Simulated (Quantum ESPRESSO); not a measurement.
# Atoms in NdNiC₂

NdNiC₂, orthorhombic, space group Amm2 (No. 38), a = 3.804 Å, b = 4.501 Å and c = 6.013 Å. This is the relaxed structure, by PBEsol in Quantum ESPRESSO.

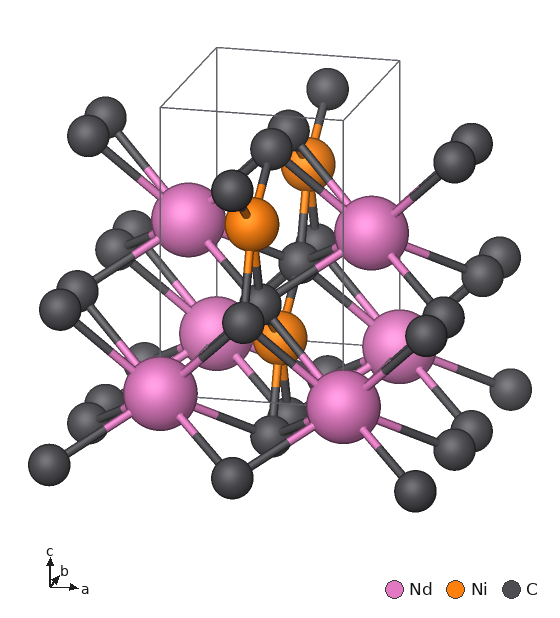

The frame is the conventional cell. Atoms beyond the cell are drawn where they complete the neighbours of those inside.

**How many C atoms surround each Nd, and how far away?** Eight C, 2.71–2.74 Å away.

**How many C atoms surround each Ni, and how far away?** Four C, 1.94–1.99 Å away.

**And seen from C: to which atoms is it bound?** To one C, four Nd and two Ni.

Cost of the run (Quantum ESPRESSO's pw.x, cell relaxation, PBEsol, spin-polarised, NdNiC2, 4 atoms, k-mesh 8×8×8, cutoff 1333.4 eV): 9 min of wall time on 8 MPI ranks of Arm Neoverse V2, shared host.

[This study's Quantum ESPRESSO runs used version 7.5.]
